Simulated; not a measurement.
# Ag: phonon dispersion

Silver (Ag) in the cubic space group Fm3̄m, a = 4.151 Å. The phonons were computed with PBE by linear response on a 4 × 4 × 4 mesh of wavevectors (a plane-wave cutoff of 420 eV and 12 × 12 × 12 k-points), at the computed lattice constants. The density of states is smoothed a little.

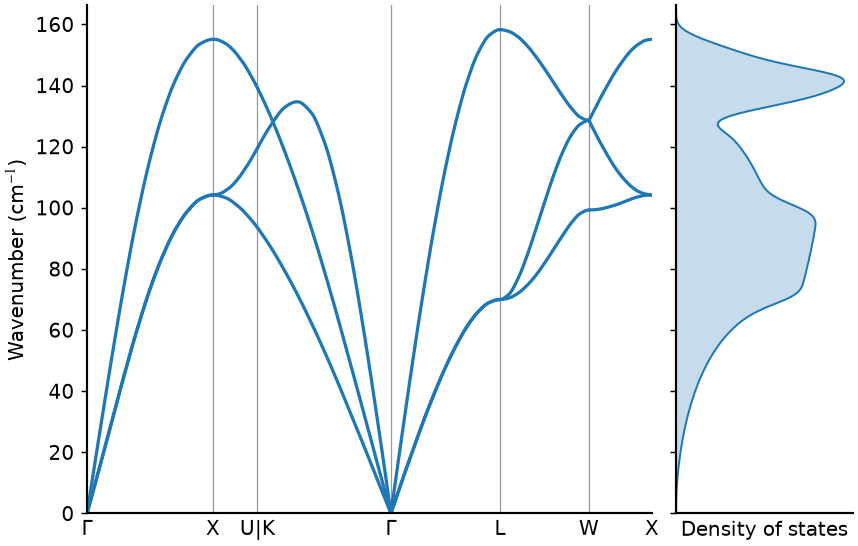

There is one atom in the primitive cell, so all three branches are acoustic. The highest frequency on these lines is 158 cm⁻¹, at L. Half of the modes lie below 97.0 cm⁻¹. The slopes of the acoustic branches next to Γ give speeds of sound towards X of 1.9 km/s for the two transverse waves and 3.3 km/s for the longitudinal one. At 300 K the thermal energy kT corresponds to 209 cm⁻¹; the harmonic heat capacity then reaches 98 % of the classical 3R per mole of atoms. The zero-point energy comes to 18.8 meV per atom.

```
point  frequencies (cm⁻¹)
    Γ            0.0 (3×)
    X       104 (2×), 155
 U, K      93.5, 120, 139
    L      70.0 (2×), 158
    W      99.3, 129 (2×)
```

The run (DFPT phonons and electron-phonon coupling, PBE, Ag, 1 atom, k-mesh 12×12×12, cutoff 420 eV, q-mesh 4×4×4, dense mesh 16×16×16) took 2 min on 4 threads of Arm Neoverse V2, shared host.
